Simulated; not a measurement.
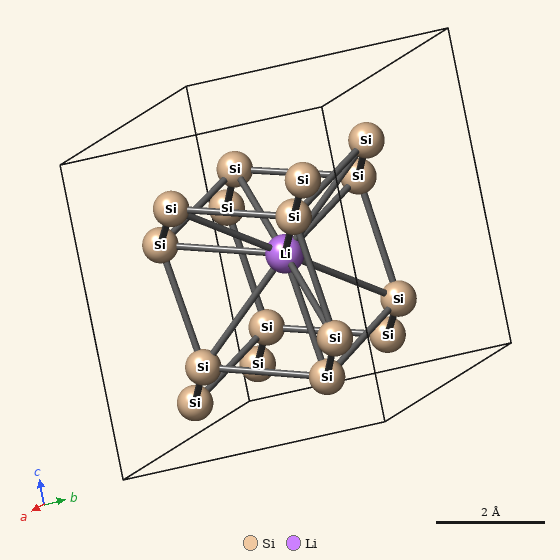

The figure gives a ball-and-stick picture of the atoms, viewed slightly off an axis. Lines trace the edges of the supercell. The host is Si, in a cell of 16 sites, and the cell is neutral.

> Where does the cell differ from the host, and how?

An interstitial lithium atom. It is bonded to ten Si at about 2.4 to 2.8 Å.

The numbers come from an electronic-structure code, DFT PBE, scalar-relativistic, plane waves, PAW, using a basis cut at 420 eV, the zone sampled with 2×2×2 points, Gaussian smearing of 0.01 eV, collinear spins.

> Is the defect magnetic?

No net moment in this solution; with an odd number of electrons that comes from partly filled bands.

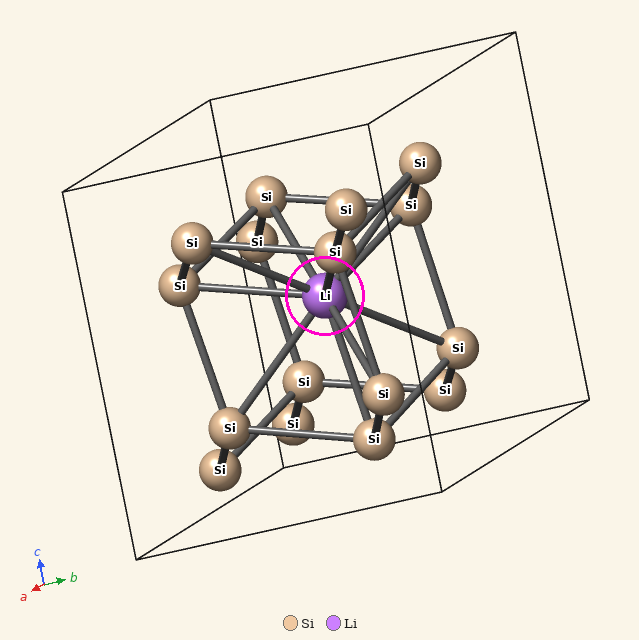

The same cell with a ring at the defect's site.

The atoms were relaxed in the host's cell with DFT PBE, scalar-relativistic, plane waves, PAW.

Time and hardware: the PBE relaxation behind this (17 atoms in its input) needed 52 s on 4 threads of Arm Neoverse V1, with a peak memory of 0.94 GiB. The machine was shared, and the program was a development build.
